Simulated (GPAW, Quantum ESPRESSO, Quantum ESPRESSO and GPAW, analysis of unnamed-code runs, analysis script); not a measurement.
## V_H in MgH2 (P4_2/mnm): one cell, two programs (Quantum ESPRESSO and GPAW)

How far apart do two plane-wave programs put the levels and formation energies of V_H in MgH2 (P4_2/mnm)? Both take a cell of 72 host atoms with 1 H taken out.

Program: Quantum ESPRESSO and GPAW. Level of theory: two programs on one cell. Results are calculated unless marked as measured.

### Step 1. The starting structure

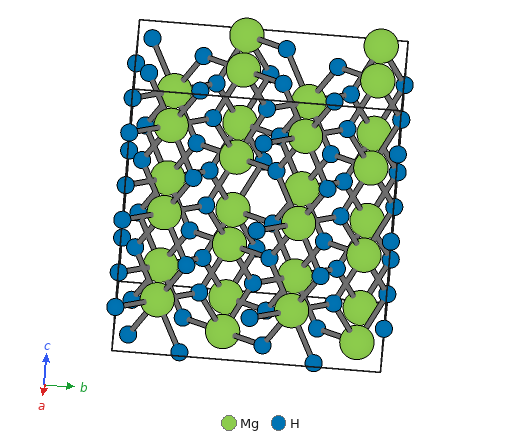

The cell as given, slightly off an axis (magnesium green, hydrogen blue). Bonds to atoms that aren't drawn are left out. Some periodic images of atoms are drawn too.

The cell holds 71 atoms: 24 Mg and 47 H. Its edges and angles: a = 8.950 Å, b = 8.950 Å, c = 9.023 Å, α = 90.0°, β = 90.0°, γ = 90.0°. It derives from MgH2 (space group P4_2/mnm). Nearest the centre at fractional (0.402, 0.598, 0.500): Mg25 at 1.93 Å, Mg67 at 1.95 Å, Mg61 at 1.95 Å, H47 at 2.48 Å, H28 at 2.74 Å, H34 at 2.74 Å, H9 at 2.74 Å, H15 at 2.74 Å.

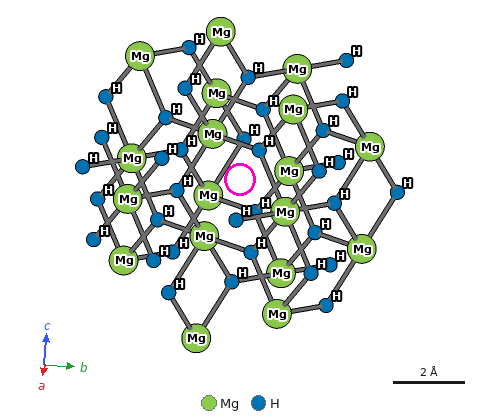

The atoms within 5 Å of the centre. A ring marks the centre wherever it is empty.

Structure file:

```xyz
71
Lattice="8.9503 0.0000 0.0000 0.0000 8.9503 0.0000 0.0000 0.0000 9.0228" Properties=species:S:1:pos:R:3 pbc="T T T"
Mg    2.2376    2.2376    1.5038
Mg    0.0000    0.0000    0.0000
H     3.1127    3.1127    0.0000
H     3.6000    0.8752    1.5038
H     1.3624    1.3624    0.0000
H     0.8752    3.6000    1.5038
Mg    2.2376    2.2376    4.5114
Mg    0.0000    0.0000    3.0076
H     3.1127    3.1127    3.0076
H     3.6000    0.8752    4.5114
H     1.3624    1.3624    3.0076
H     0.8752    3.6000    4.5114
Mg    2.2376    2.2376    7.5190
Mg    0.0000    0.0000    6.0152
H     3.1127    3.1127    6.0152
H     3.6000    0.8752    7.5190
H     1.3624    1.3624    6.0152
H     0.8752    3.6000    7.5190
Mg    2.2376    6.7128    1.5038
Mg    0.0000    4.4752    0.0000
H     3.1127    7.5879    0.0000
H     3.6000    5.3503    1.5038
H     1.3624    5.8376    0.0000
H     0.8752    8.0752    1.5038
Mg    2.2376    6.7128    4.5114
Mg    0.0000    4.4752    3.0076
H     3.1127    7.5879    3.0076
H     1.3624    5.8376    3.0076
H     0.8752    8.0752    4.5114
Mg    2.2376    6.7128    7.5190
Mg    0.0000    4.4752    6.0152
H     3.1127    7.5879    6.0152
H     3.6000    5.3503    7.5190
H     1.3624    5.8376    6.0152
H     0.8752    8.0752    7.5190
Mg    6.7128    2.2376    1.5038
Mg    4.4752    0.0000    0.0000
H     7.5879    3.1127    0.0000
H     8.0752    0.8752    1.5038
H     5.8376    1.3624    0.0000
H     5.3503    3.6000    1.5038
Mg    6.7128    2.2376    4.5114
Mg    4.4752    0.0000    3.0076
H     7.5879    3.1127    3.0076
H     8.0752    0.8752    4.5114
H     5.8376    1.3624    3.0076
H     5.3503    3.6000    4.5114
Mg    6.7128    2.2376    7.5190
Mg    4.4752    0.0000    6.0152
H     7.5879    3.1127    6.0152
H     8.0752    0.8752    7.5190
H     5.8376    1.3624    6.0152
H     5.3503    3.6000    7.5190
Mg    6.7128    6.7128    1.5038
Mg    4.4752    4.4752    0.0000
H     7.5879    7.5879    0.0000
H     8.0752    5.3503    1.5038
H     5.8376    5.8376    0.0000
H     5.3503    8.0752    1.5038
Mg    6.7128    6.7128    4.5114
Mg    4.4752    4.4752    3.0076
H     7.5879    7.5879    3.0076
H     8.0752    5.3503    4.5114
H     5.8376    5.8376    3.0076
H     5.3503    8.0752    4.5114
Mg    6.7128    6.7128    7.5190
Mg    4.4752    4.4752    6.0152
H     7.5879    7.5879    6.0152
H     8.0752    5.3503    7.5190
H     5.8376    5.8376    6.0152
H     5.3503    8.0752    7.5190
```

Known beforehand: the electronic dielectric constant, (4.17, 4.17, 4.22) along x, y and z, and the static one, (12.03, 12.03, 8.56) along x, y and z, from a response run on this crystal (DFPT, PBEsol, ph.x of Quantum ESPRESSO) at that run's own cell.

The cell's shortest repeat is 9.0 Å.

### Step 2. Quantum ESPRESSO: the charge states

Each charge needs its own total energy at its own relaxed structure. The first state starts from small random displacements of the atoms near the defect, and the others from the structure of a charge already relaxed. A uniform background keeps charged cells neutral.

Method: Quantum ESPRESSO plane-wave DFT, PBEsol, GBRV 1.5 PBEsol potentials. One state in full; the table below says how the others differ.

pw.in reads:

```
&CONTROL
  calculation = 'relax'
  prefix = 'pwscf'
  outdir = './tmp'
  pseudo_dir = './pseudo'
  tprnfor = .true.
  disk_io = 'low'
  nstep = 70
  forc_conv_thr = 0.00078
  etot_conv_thr = 0.0001
/
&SYSTEM
  ibrav = 0
  nat = 71
  ntyp = 2
  ecutwfc = 40
  ecutrho = 324
  nbnd = 148
  occupations = 'fixed'
  tot_charge = -1
  nosym = .true.
/
&ELECTRONS
  conv_thr = 7d-08
  electron_maxstep = 100
  mixing_beta = 0.5
/
&IONS
  ion_dynamics = 'bfgs'
/
ATOMIC_SPECIES
Mg    24.3050 mg_pbesol_v1.4.uspp.F.UPF
H      1.0080 h_pbesol_v1.4.uspp.F.UPF
CELL_PARAMETERS angstrom
   8.9503421992    0.0000000000    0.0000000000
   0.0000000000    8.9503421992    0.0000000000
   0.0000000000    0.0000000000    9.0228203409
ATOMIC_POSITIONS crystal
Mg     0.2500000000    0.2500000000    0.1666666667
Mg     0.0000000000    0.0000000000    0.0000000000
[... 6 atom lines left out ...]
H      0.3431830044    0.3468954770    0.3303084207
[... 5 atom lines left out ...]
H      0.3504278262    0.3505659316    0.6706874107
[... 9 atom lines left out ...]
Mg     0.2488699671    0.7548133711    0.4974204827
[... 1 atom line left out ...]
H      0.3423336918    0.8479949875    0.3345502107
H      0.1497173488    0.6494223392    0.3374367270
[... 3 atom lines left out ...]
H      0.3521583153    0.8444058914    0.6658655217
[... 1 atom line left out ...]
H      0.1502027271    0.6470185536    0.6669388242
[... 12 atom lines left out ...]
H      0.5980029587    0.3971947751    0.4975906682
[... 13 atom lines left out ...]
Mg     0.5033980000    0.4966265195    0.3361878646
[... 2 atom lines left out ...]
H      0.6517110316    0.6572676629    0.3310123308
[... 2 atom lines left out ...]
Mg     0.5005878678    0.4989076906    0.6720698292
[... 2 atom lines left out ...]
H      0.6571366997    0.6529661214    0.6641409064
H      0.5977794516    0.9022205484    0.8333333333
K_POINTS crystal
1
0.25 0.25 0.25 1.0
```

pp_potential.in reads:

```
&INPUTPP
  prefix = 'pwscf'
  outdir = './tmp'
  filplot = 'potential.dat'
  plot_num = 11
/
&PLOT
  nfile = 1
  filepp(1) = 'potential.dat'
  iflag = 3
  output_format = 6
  fileout = 'potential.cube'
/
```

Run with:

```
$ OMP_NUM_THREADS=1 mpirun -n 8 pw.x -in pw.in > pw.out
$ OMP_NUM_THREADS=1 mpirun -n 8 pp.x -in pp_potential.in > pp_potential.out
```

Log:

```text
[shortened: banners, details of potentials and solvers, and blank lines are left out]
     bravais-lattice index     =            0
     lattice parameter (alat)  =      16.9137  a.u.
     unit-cell volume          =    4877.7349 (a.u.)^3
     number of atoms/cell      =           71
     number of atomic types    =            2
     number of electrons       =       288.00
     number of Kohn-Sham states=          148
     kinetic-energy cutoff     =      40.0000  Ry
     charge density cutoff     =     324.0000  Ry
     scf convergence threshold =      7.0E-08
     mixing beta               =       0.5000
     number of iterations used =            8  plain     mixing
     energy convergence thresh.=      1.0E-04
     force convergence thresh. =      7.8E-04
     Exchange-correlation= SLA  PW   PSX  PSC
                           (   1   4  10   8   0   0   0)
     nstep                     =           70
     crystal axes: (cart. coord. in units of alat)
               a(1) = (   1.000000   0.000000   0.000000 )
[...]
new trust radius        =       0.0495157832 bohr
[...]
ATOMIC_POSITIONS (crystal)
Mg               0.2500854534        0.2501715847        0.1665765322
[...]
Self-consistent Calculation
[...]
k = 0.2500 0.2500 0.2480 ( 20853 PWs)   bands (ev):
   -71.5974 -71.5964 -71.5961 -71.5926 -71.5781 -71.5768 -71.5716 -71.5705
[...]
highest occupied, lowest unoccupied level (ev):     4.1375    5.4763
!    total energy              =   -3057.40250979 Ry
[...]
convergence has been achieved in   6 iterations
     Forces acting on atoms (cartesian axes, Ry/au):
     atom    1 type  1   force =     0.00013020    0.00037928   -0.00020367
[...]
Total force =     0.003087     Total SCF correction =     0.000030
[...]
bfgs converged in  21 scf cycles and  20 bfgs steps
[...]
End of BFGS Geometry Optimization
     Final energy             =   -3057.4025097889 Ry
[...]
ATOMIC_POSITIONS (crystal)
Mg               0.2494722938        0.2486850043        0.1669949597
[...]
JOB DONE.
```

Run time: 5.3 min. Hardware: 8 MPI ranks of Arm Neoverse V2, shared host; peak memory 3.1 GiB.

The runs, on 8 MPI ranks of Arm Neoverse V2, shared host:

```
charge  moment held (μB)                k-points  occupations    outcome  force calls  largest force component (eV/Å)     time
    −1           no spin  one point at (¼, ¼, ¼)        fixed  converged           21                           0.017  5.3 min
    +1           no spin  one point at (¼, ¼, ¼)        fixed  converged           25                           0.019  6.3 min
     0                 1  one point at (¼, ¼, ¼)        fixed  converged           18                           0.017  9.7 min
```

### Step 3. GPAW: the charge states

Each charge needs its own total energy at its own relaxed structure. GPAW starts from the structures that Quantum ESPRESSO relaxed in the same cell. A uniform background keeps charged cells neutral.

Method: GPAW plane-wave PAW DFT, PBEsol. One state in full; the table below says how the others differ.

run.py reads:

```python
import numpy as np
from ase.io import read, write
from ase.parallel import parprint, world
from gpaw import GPAW, PW
from gpaw import setup_paths
from ase.optimize import BFGS

setup_paths.insert(0, '.')
atoms = read('structure.xyz')
calc = GPAW(mode=PW(550),
            xc='PBEsol',
            kpts=[[0.25, 0.25, 0.25]],
            charge=-1,
            occupations={'name': 'fermi-dirac', 'width': 0.001},
            nbands=152,
            convergence={'density': 1e-05, 'forces': 0.001},
            maxiter=150,
            symmetry='off',
            txt='gpaw.txt')
atoms.calc = calc
opt = BFGS(atoms, trajectory='relax.traj', logfile='-')
done = opt.run(fmax=0.02, steps=80)
parprint('Converged:', done)
energy = atoms.get_potential_energy()
forces = atoms.get_forces()
parprint(f'Energy: {energy:.6f} eV, largest force {np.linalg.norm(forces, axis=1).max():.4f} eV/A')
calc.write('gs.gpw')
write('final.xyz', atoms)
for s in range(calc.get_number_of_spins()):
    parprint('Levels (eV), spin', s, calc.get_eigenvalues(kpt=0, spin=s)[-16:].round(3))
field = calc.get_electrostatic_potential()
if world.rank == 0:
    np.save('potential.npy', field)
field = calc.get_pseudo_density()
if world.rank == 0:
    np.save('density.npy', field)
```

structure.xyz reads:

```xyz
71
Lattice="8.950342199237694 0.0 0.0 0.0 8.950342199237692 0.0 0.0 0.0 9.022820340952702" Properties=species:S:1:pos:R:3 pbc="T T T"
Mg       2.23286240       2.22581589       1.50676552
Mg      -0.02602279       0.02627388      -0.00041741
[... 6 atom lines left out ...]
H        3.12179850       3.07902378       2.97111586
[... 5 atom lines left out ...]
H        3.14245828       3.05532033       6.05659109
[... 9 atom lines left out ...]
Mg       2.43777892       6.51122712       4.51308198
[... 1 atom line left out ...]
H        3.08117602       7.63278109       2.96500874
H        1.32485708       5.86153690       2.96444196
[... 3 atom lines left out ...]
H        3.09482999       7.62210469       6.05908393
[... 1 atom line left out ...]
H        1.32217979       5.86641772       6.06042256
[... 12 atom lines left out ...]
H        5.36558773       3.57794313       4.51215182
[... 13 atom lines left out ...]
Mg       4.38149603       4.57346452       3.08149120
[... 2 atom lines left out ...]
H        5.89443098       5.80938307       2.96834152
[... 2 atom lines left out ...]
Mg       4.37940396       4.56801338       5.94254549
[... 2 atom lines left out ...]
H        5.87659472       5.82463492       6.05090586
H        5.36615486       8.08601670       7.52874825
```

Run with:

```
$ gpaw-setup -f PBEsol H Mg
$ OMP_NUM_THREADS=1 mpirun -n 8 gpaw python run.py > stdout
```

Log:

```text
[shortened: banners, details of potentials and solvers, and blank lines are left out]
Input parameters:
  mode=PW(ecut=550.0),
  charge=-1,
  convergence={'density': 1e-05, 'forces': 0.001},
  kpts=KPoints(kpts=array([[0.25, 0.25, 0.25]])),
  maxiter=150,
  nbands=152,
  occupations=Occupations(name='fermi-dirac', width=0.001),
  symmetry=Symmetry(point_group=False, time_reversal=False),
  xc=XC(name='PBEsol')
    / | H          H        |
   /Mg|   Mg         Hg     |
  /  HMg     H          H   |
 *   H| H       H  H   Mg   |
 |  Mg| MgH   Mg   MgH      |
 |    Mg  HMg    Mg  Hg     |
 |   H|      H  H       H   |
 |    | Mg  Mg  H  Mg       |
 |    | H Hg  Mg   H Hg   Mg|
 |    .---H--H---Mg--H--H---.
 |   H       H  H       H  /
 |  /   Mg         Mg     /
 | /      H    Mg    H   /
 |/             H       /
Atoms  # Å, Bohr magnetons
|    | symbol |         x |         y |         z |    initial magnetic moments |
[...]
Fermi level: 3.273
[...]
| band index |      eig [eV] | occ [0-2] |
|          0 |       -73.188 |     2.000 |
[...]
Gap: 1.337 eV
[...]
Forces  # eV/Ang
|        x |        y |        z |
|  0.00260 |  0.00944 | -0.00597 |  # Mg   0
[...]
SCF iterations
|iter     | |      energy | eigst |  dens |force |
[...]
Converged in 8 steps
[...]
Energy contributions relative to reference atoms: (reference = -131079.935356)
Energy contributions:
  Kinetic:         145.508935
  Coulomb:        -123.134052
  Zero:             -1.147623
  External:          0.000000
  Xc:             -234.054096
  Entropy:          -0.000000
[...]
Free energy:    -212.826835
  Extrapolated:   -212.826835
[...]
Fermi level: 3.273
[...]
| band index |      eig [eV] | occ [0-2] |
|          0 |       -73.187 |     2.000 |
[...]
Gap: 1.343 eV
[...]
Forces  # eV/Ang
|        x |        y |        z |
| -0.00065 | -0.00143 |  0.00101 |  # Mg   0
[key lines of the parts left out:]
dipole moment: (-28.990286, 20.101841, -13.308293)  # |e|*Ang
```

The runs, on 8 MPI ranks of Arm Neoverse V2, shared host:

```
charge  moment held (μB)                k-points    occupations    outcome  force calls  largest force component (eV/Å)
    −1           no spin  one point at (¼, ¼, ¼)  0.001 eV wide  converged            3                          0.0080
    +1           no spin  one point at (¼, ¼, ¼)  0.001 eV wide  converged            6                           0.013
     0                 1  one point at (¼, ¼, ¼)  0.001 eV wide  converged            2                           0.014
```

### Step 4. Corrections

A charged cell interacts with its periodic copies and the background. The energy of a point charge, screened by the host's static dielectric constant, removes the leading part. The potential at far atoms (Gaussian weight of 0.7 Å), less the host's and less the model's, gives a shift, which enters times the charge. Each program has its own host run, band edges and elemental references.

Quantum ESPRESSO, by state, in eV:

```
charge  moment (μB)  energy over the host, electrons at the valence top  point-charge term  shift at far sites  its spread  correction
    −1            0                                              19.669              0.210               0.026       0.058       0.184
    +1            0                                              14.347              0.210              -0.044       0.082       0.166
     0            1                                              16.966              0.000              -0.010       0.011       0.000
```

GPAW, by state, in eV:

```
charge  moment (μB)  energy over the host, electrons at the valence top  point-charge term  shift at far sites  its spread  correction
    −1            0                                               7.422              0.210               0.028       0.059       0.181
    +1            0                                               2.105              0.210              -0.040       0.073       0.169
     0            1                                               4.719              0.000              -0.009       0.011       0.000
```

### Step 5. Side by side

Gap and levels in eV, each from its own valence top; in brackets without the correction:

```
         program    gap         (+1/0)         (0/−1)
Quantum ESPRESSO  3.521  2.454 (2.619)  2.887 (2.703)
            GPAW  3.523  2.444 (2.614)  2.884 (2.702)
```

Formation energies in eV, Fermi level at the valence top, the exchanged atoms taken from or given to their elements:

```
charge  Quantum ESPRESSO    GPAW  difference
    +1            -1.079  -1.088      -0.009
     0             1.375   1.356      -0.019
    −1             4.262   4.240      -0.022
```

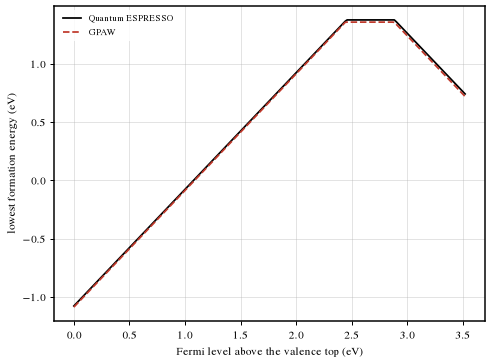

Lowest formation energy against the Fermi level, by program.

### Step 6. Outcome

```json
{
 "difference in the gap": "0.002 eV",
 "largest difference in a level": "0.010 eV",
 "largest difference in a formation energy": "0.022 eV"
}
```

**Reading.** The corrected levels differ by at most 0.010 eV, at (+1/0), the gaps by 0.002 eV and the formation energies by 0.022 eV. Quantum ESPRESSO gives (+1/0) at 2.45 and (0/−1) at 2.89 eV above the valence top, in a gap of 3.52 eV (charges −1 to +1 were run). GPAW gives (+1/0) at 2.44 and (0/−1) at 2.88 eV above the valence top, in a gap of 3.52 eV (charges −1 to +1 were run). From the first structures the second relaxations gained at most 0.001 eV. The remarks that follow take the numbers of Quantum ESPRESSO. Under H-rich conditions the lowest formation energy of the charges run is negative for Fermi levels from 0.00 to 1.08 eV. Under Mg-rich conditions the lowest formation energy of the charges run is negative for Fermi levels from 0.00 to 1.41 eV. The elemental reference is the H2 molecule, taken at 0 K, with no correction of the binding and no zero-point energy. Core time for the states listed: 2.8 h with Quantum ESPRESSO, the first from displaced ideal sites and the others chained to it, on shared hosts. Agreement tests the programs, not the model: both share the functional, the cell, the sampling and the correction. Keep in mind: one k-point off the zone centre stands for the whole zone; periodic copies of the defect are only 9.0 Å apart; PBEsol makes the gap too small and tends to spread out bound carriers.

[Logs are printed without paths, hosts, clocks, repeated set-up lines and the standing remarks that a program may print on its own settings, such as how far it seeks lower states.]

[Hosts, paths, dates, database ids (printed as entryN), source tags and the programs' standing remarks are cut or masked in the printed files.]

[Where a table of states has a column of steps, it counts the stored structures, which are thinned; the runs took as many ionic steps or more.]

[For some hosts the program warned that the k-mesh of the response run may be too coarse for force constants and the static dielectric constant; such warnings are not shown here.]

[This study's Quantum ESPRESSO runs used version 7.5.]
